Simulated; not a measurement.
**GeS (Pnma): band gap by G0W0 on PBE**

How far does one-shot GW move the PBE gap of GeS (Pnma)?

Main program and level: unnamed code; PBE, then G0W0 on it, plane waves, PAW.

**The experiments to reproduce.**

- Gap 1.78 eV: optical gap: neutral exciton X, direct transition at Gamma, polarized along armchair; exciton binding not added; photoluminescence and reflectance contrast; 5 K; bulk crystal (“Anisotropic Optical and Vibrational Properties of GeS”, 2021, pmc:8624986).

- Gap 1.778 eV: optical gap: free neutral exciton (X) energy extrapolated to 0 K, armchair polarized, from PL; temperature-dependent photoluminescence, O'Donnell fit; 0 K; bulk crystal (about 50 nm thick flake encapsulated in h-BN) (“Optical properties of orthorhombic germanium sulfide: Unveiling the Anisotropic Nature of Wannier Exciton”, 2023, arxiv:2305.00174).

Most raw output is cut from this account.

**1. Set-up**

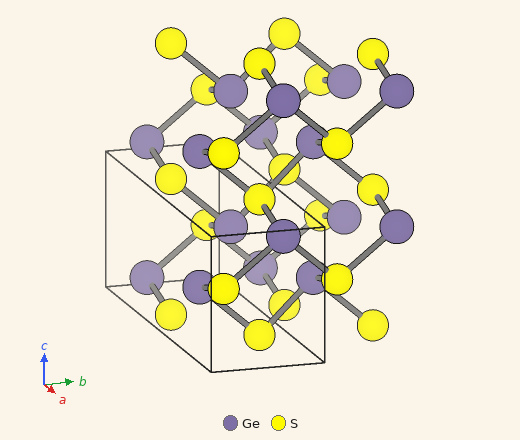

Start, viewed slightly off an axis; germanium purple, sulfur yellow. 1×2×2 cells are drawn. Some periodic images of atoms are drawn too.

The cell and positions come from the Crystallography Open Database and are kept as given unless a step says otherwise. The default PAW set here is soft_2. Its files were made with PBE.

**2. Bands along the symmetry lines**

The cheap functional maps the bands first; the places of the edges decide which points the dearer methods must see.

This step: DFT, PBE, plane waves, PAW.

input.yaml

```yaml
crystal:
  lattice:
    - [10.481, 0.0, 0.0]
    - [0.0, 3.646, 0.0]
    - [0.0, 0.0, 4.299]
  atoms:
    - { symbol: Ge, position: [0.1221, 0.25, 0.1277] }
    - { symbol: Ge, position: [0.3779, 0.75, 0.6277] }
    - { symbol: Ge, position: [0.6221, 0.25, 0.3723] }
    - { symbol: Ge, position: [0.8779, 0.75, 0.8723] }
    - { symbol: S, position: [0.8495, 0.25, 0.5023] }
    - { symbol: S, position: [0.6505, 0.75, 0.0023] }
    - { symbol: S, position: [0.3495, 0.25, 0.9977] }
    - { symbol: S, position: [0.1505, 0.75, 0.4977] }
kpoints:
  mp_grid: { grid: [2, 6, 6] }
  band_path:
    path:
      - [[0.0, 0.0, 0.0], [0.5, 0.0, 0.0], [0.5, 0.5, 0.0], [0.0, 0.5, 0.0], [0.0, 0.0, 0.0], [0.0, 0.0, 0.5], [0.5, 0.0, 0.5], [0.5, 0.5, 0.5], [0.0, 0.5, 0.5], [0.0, 0.0, 0.5]]
      - [[0.5, 0.0, 0.0], [0.5, 0.0, 0.5]]
      - [[0.0, 0.5, 0.0], [0.0, 0.5, 0.5]]
      - [[0.5, 0.5, 0.0], [0.5, 0.5, 0.5]]
    npoints: 10
hamiltonian:
  xc: pbe
scf:
  occupations: { method: fermi_dirac, width: 0.02 }
  n_extra_bands: 6
output:
  eigenvalues: true
  write_density: true
  write_potential: true
  elf: true
  volumetric_format: npy
```

Started as:

```sh
$ dft run input.yaml --threads 2 --pin off --max-ram 92160MiB --backend cuda --events-out ev --progress --plain --runs-dir out --devices 1 --max-vram 13GiB  # rebuilt from the run's record
```

Elapsed: 7.4 s, on 1 × NVIDIA H100 80GB HBM3 (shared by 6 runs) with 2 threads of AMD EPYC 7R13 (Zen 3), shared host; peak memory 1 GiB; 4.5 s of CPU time.

Numbers from this step:

| Item | Value |
| --- | --- |
| filled bands | 40 |
| gap | 1.123 eV |
| valence top at | k = (0.000, 0.000, 0.300) |
| conduction bottom at | Γ |
| least direct gap | 1.126 eV |

The gap is indirect, with the least direct gap 0.004 eV higher.

Electronic bands along the path, in eV, zero at the top of the highest nominally filled band:

```
    point  band 37  band 38  band 39  band 40  band 41  band 42  band 43  band 44
        Γ    -1.67    -0.85    -0.84     0.00     1.12     2.57     2.78     3.05
        X    -1.91    -1.91    -0.37    -0.37     2.41     2.41     2.62     2.62
        S    -1.48    -1.48    -1.48    -1.48     1.83     1.83     1.83     1.83
        Y    -1.45    -1.45    -1.11    -1.11     1.56     1.56     1.59     1.59
        Γ    -1.67    -0.85    -0.84     0.00     1.12     2.57     2.78     3.05
        Z    -0.96    -0.96    -0.19    -0.19     1.73     1.73     2.60     2.60
        U    -0.73    -0.73    -0.22    -0.22     1.71     1.71     2.46     2.46
        R    -1.44    -1.44    -1.44    -1.44     2.84     2.84     2.84     2.84
        T    -2.18    -2.18    -1.38    -1.38     3.15     3.15     3.33     3.33
        Z    -0.96    -0.96    -0.19    -0.19     1.73     1.73     2.60     2.60
jump to X    -1.91    -1.91    -0.37    -0.37     2.41     2.41     2.62     2.62
        U    -0.73    -0.73    -0.22    -0.22     1.71     1.71     2.46     2.46
jump to Y    -1.45    -1.45    -1.11    -1.11     1.56     1.56     1.59     1.59
        T    -2.18    -2.18    -1.38    -1.38     3.15     3.15     3.33     3.33
jump to S    -1.48    -1.48    -1.48    -1.48     1.83     1.83     1.83     1.83
        R    -1.44    -1.44    -1.44    -1.44     2.84     2.84     2.84     2.84
```

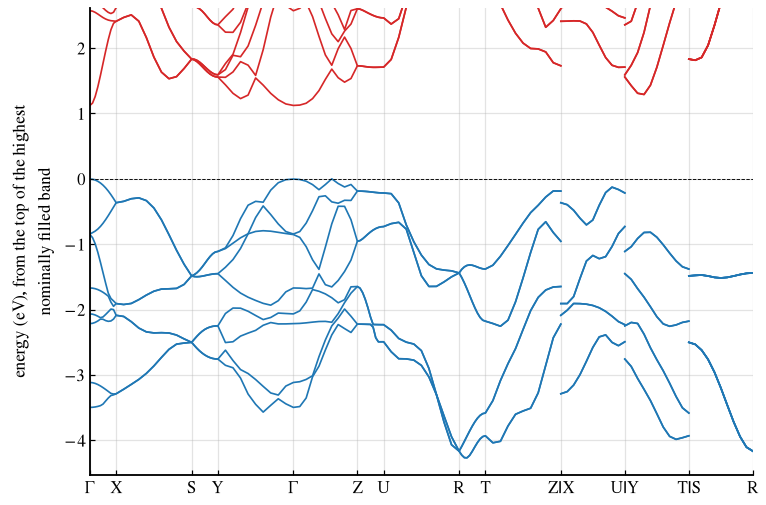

Electronic bands along the path; lines of filled and empty bands in two colours.

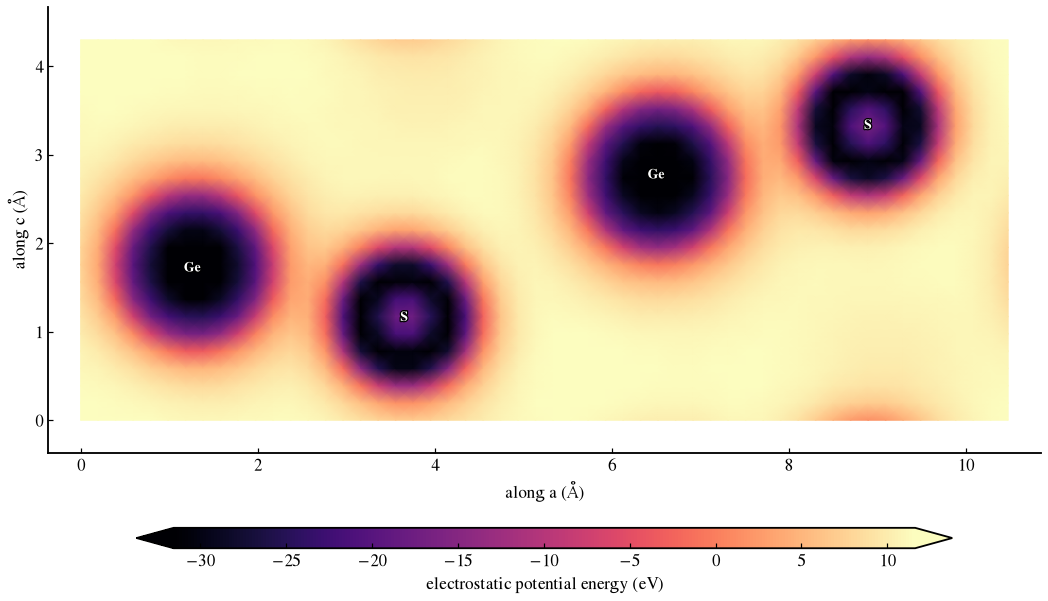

Electrostatic potential energy in the ac plane at fractional y = 0.250, with atoms of Ge and S within 0.2 Å of it. With pseudopotentials it is smooth inside the atoms' cores, unlike the true potential. The map starts off the cell's origin, so that atoms lie inside it.

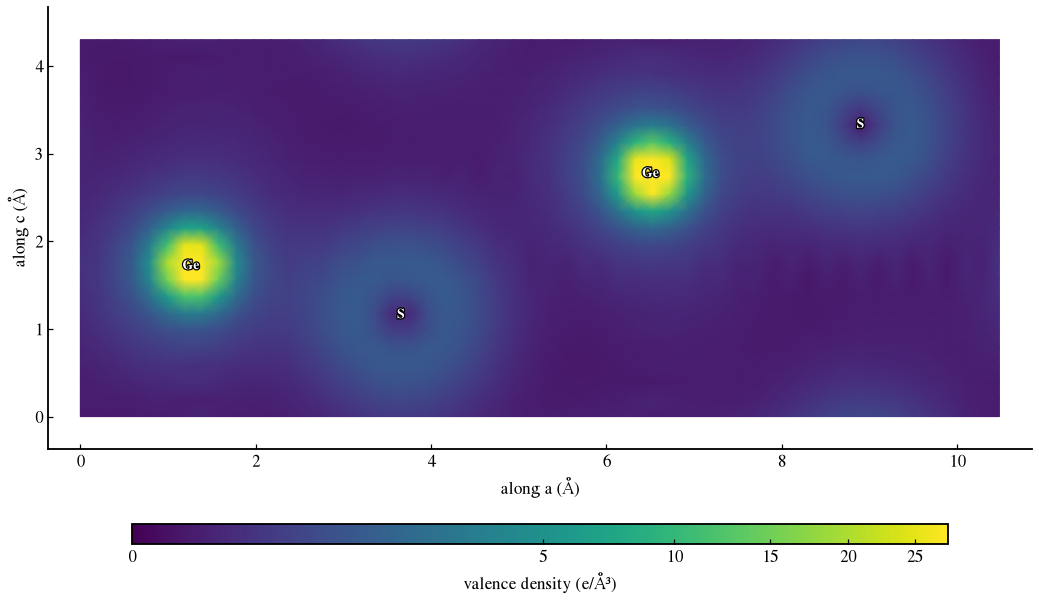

Valence density in the ac plane at fractional y = 0.250, with atoms of Ge and S within 0.2 Å of it. It is the smooth field of the valence electrons, not physical close to the nuclei. The map starts off the cell's origin, so that atoms lie inside it. The colour scale is stretched toward low values.

**3. G0W0 on the 2×4×4 mesh**

G0W0 replaces the xc potential by the self-energy, built once from these orbitals. Only a window of levels is corrected, while the sums run over the empty bands that the input names.

This step: G0W0 on PBE, plane waves, PAW.

input.yaml, the sections that differ from step 2:

```yaml
kpoints:
  mp_grid: { grid: [2, 4, 4] }
scf:
  occupations: { method: fixed }
gw:
  n_empty_bands: 1055
  ecut_chi: 200.0
  qp_bands: [v2, c2]
  qp_kpoints: band_edges
  screening: { model: contour_deformation }
# crystal, hamiltonian: as in step 2
# output: removed
```

The job ended after 69 s (1 × NVIDIA H100 80GB HBM3 (shared by 6 runs) with 2 threads; peak memory 5.1 GiB).

Numbers from this step:

```
bands summed                                 : 1095
RPA ε∞ on this mesh (eigenvalues)            : 11.05, 11.57, 16.02
plane waves in the screening matrix          : 1057
q-points in the mesh                         : 32
G0W0 gap on the mesh                         : 1.600 eV
k of the valence top                         : 0, 0, 0
k of the conduction bottom                   : 0, 0, 0
starting gap on the mesh                     : 1.127 eV
Z at the valence top                         : 0.7473
Z at the conduction bottom                   : 0.7741
least direct G0W0 gap on the computed points : 1.600 eV
```

The gap on the mesh goes from 1.13 eV to 1.60 eV, a correction of +0.47 eV. Between the two edge states, bare exchange in place of the xc potential would open the gap by 5.19 eV, and correlation takes back 4.72 eV.

Limits: finite bands, cutoff and mesh; no spin-orbit coupling; coarse k mesh. v1 is the top filled band, c1 the lowest empty one. Levels before and after the correction, in eV, zero at the valence-band top of each column:

```
           conduction bottom  valence top
Kohn-Sham               1.13         0.00
     G0W0               1.60         0.00
```

```
           level  occupation  energy (eV)
Kohn-Sham   Γ v2           2       -0.841
Kohn-Sham   Γ v1           2        0.000
Kohn-Sham   Γ c1           0        1.127
Kohn-Sham   Γ c2           0        2.579
     G0W0   Γ v2           2       -0.902
     G0W0   Γ v1           2        0.000
     G0W0   Γ c1           0        1.600
     G0W0   Γ c2           0        3.072
```

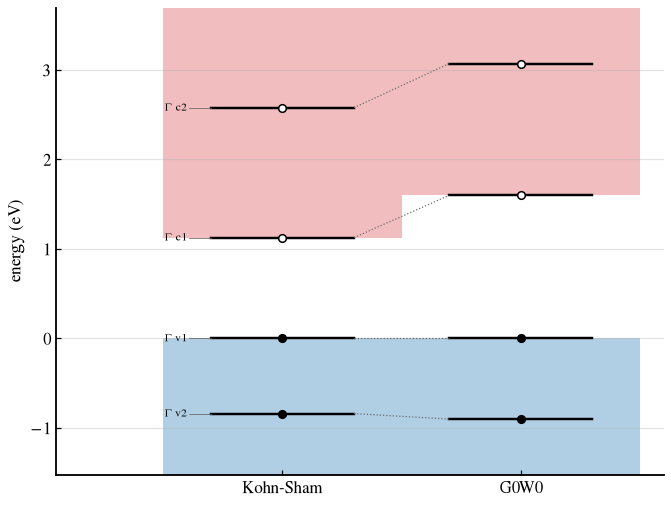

Levels before and after the correction. Shaded: valence and conduction bands. Filled marks are occupied levels, open marks empty ones.

Mean over the mesh in bins of 0.25 1/Å. Table of static inverse dielectric function, diagonal by length of q+G:

```
length of q+G (Å⁻¹)  static inverse dielectric function, diagonal
               0.33                                         0.115
               1.00                                         0.285
               1.76                                         0.515
               2.51                                         0.695
               3.26                                         0.813
               4.25                                         0.912
               5.00                                         0.950
               5.75                                         0.971
               6.50                                         0.984
               7.19                                         0.991
```

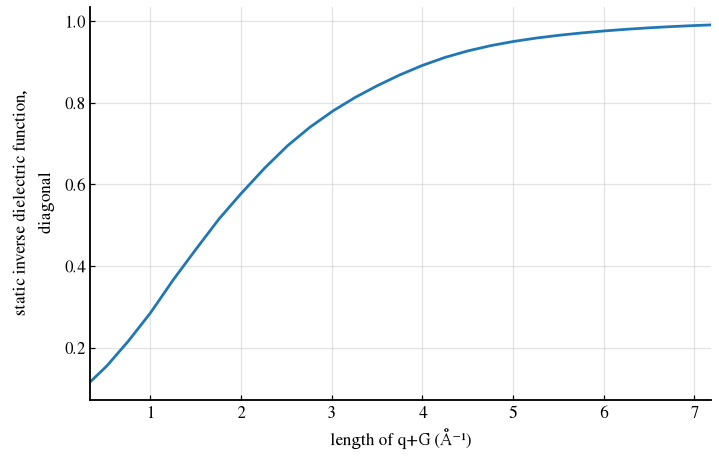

Static inverse dielectric function, diagonal, plotted against length of q+G.

How the two edges are built up, in eV (the quasiparticle level is the starting level plus Σx plus Σc less Vxc):

```
 run               edge  start      Σx     Σc     Vxc     Z    QP
G0W0        valence top   7.57  -17.00   1.00  -15.47  0.75  7.04
G0W0  conduction bottom   8.69   -8.51  -3.72  -12.17  0.77  8.64
```

**4. What spin-orbit coupling does to the gap**

The many-body steps leave out spin-orbit coupling, so its effect is taken from a two-component run, with twice the bands.

This step: DFT, PBE with spin-orbit coupling, plane waves, PAW.

input.yaml, the sections that differ from step 3:

```yaml
kpoints:
  mp_grid: { grid: [2, 6, 6] }
  band_path:
    path:
      - [0.0, 0.0, 0.0]
      - [0.5, 0.0, 0.0]
      - [0.5, 0.5, 0.0]
      - [0.0, 0.5, 0.0]
      - [0.0, 0.0, 0.5]
      - [0.5, 0.0, 0.5]
      - [0.5, 0.5, 0.5]
      - [0.0, 0.5, 0.5]
      - [0.0, 0.0, 0.3]
    npoints: 1
scf:
  occupations: { method: fermi_dirac, width: 0.02 }
  n_extra_bands: 12
magnetization:
  noncollinear: true
  spin_orbit: true
output:
  eigenvalues: true
# crystal, hamiltonian: as in step 3
# gw: removed
```

Wall time 8.3 s (1 × NVIDIA H100 80GB HBM3 (shared by 6 runs) with 2 threads); peak memory 1.1 GiB; 5.7 s of CPU time.

This step gave:

- gap: 1.118 eV
- valence top at: k = (0.000, 0.000, 0.300)
- conduction bottom at: Γ
- least direct gap: 1.122 eV

The gap is that of PBE.

With spin-orbit coupling the PBE gap goes from 1.123 eV to 1.118 eV, a change of −0.005 eV, read at the same corners and edge points and on the mesh. Added to the G0W0 gap, 1.596 eV (1.600 eV on the mesh, less 0.004 eV for edges off it), it gives 1.591 eV.

**5. What came out**

```json
{
  "PBE gap": "1.12 eV, indirect (only 4 meV under the direct gap)",
  "G0W0 gap on the mesh": "1.60 eV, from k = Γ to k = Γ",
  "with the spin-orbit change": "1.59 eV",
  "GW settings": "2×4×4 mesh, 1055 empty bands, screening to 200 eV",
  "known limits": "not at the basis limit; coarse k mesh"
}
```

G0W0 changes the gap by +0.47 eV, from 1.13 eV to 1.60 eV on the mesh: the valence edge shifts by −0.53 eV and the conduction edge by −0.06 eV on the run's own scale. Z is 0.75 and 0.77 at the edges, as usual for well-defined quasiparticles. The GW step took 69 s, about 9.3 times the 7.4 s of the PBE step. The run is at finite bands, cutoff and mesh; with a second rung (530 bands and 120 eV gave 1.53 eV, 1095 bands and 200 eV 1.60 eV), a line in one over the bands estimates the limit at 1.67 eV on this mesh. Against experiment, by G0W0@PBE with the spin-orbit change: the direct gap of 1.59 eV lies −0.19 eV from the measured 1.78 eV (exciton, 5 K, 2021); the direct gap of 1.59 eV lies −0.18 eV from the measured 1.778 eV (exciton, 0 K, encapsulated, 2023). An exciton line or allowed optical edge lies below the quasiparticle gap by the binding energy; a forbidden edge can push the onset above it. The step to the limit would move the fundamental gap by +0.07 eV. The calculation has static nuclei and no excitons; a measured gap holds zero-point and thermal motion, which mostly lowers it. The 2×4×4 mesh is coarse for this cell (its supercell is 15 Å along the shortest edge). The RPA ε∞ on it, from the PBE start, is 11.05, 11.57 and 16.02; such meshes misread the long-range screening, most where the gap is narrow.

[Paths, hosts, dates, memory and timing lines, banners, echoed tables and standing remarks are left out of the program output.]

[Logs are printed without paths, hosts, clocks, repeated set-up lines and the standing remarks that a program may print on its own settings, such as how far it seeks lower states.]

[Runs of the session that timed out or met a known fault of the program may be left out.]

[Cells called generated may have been cut or substituted from an entry of the Crystallography Open Database or the Materials Project.]

[Hosts, paths, dates, database ids (printed as entryN), source tags and the programs' standing remarks are cut or masked in the printed files.]
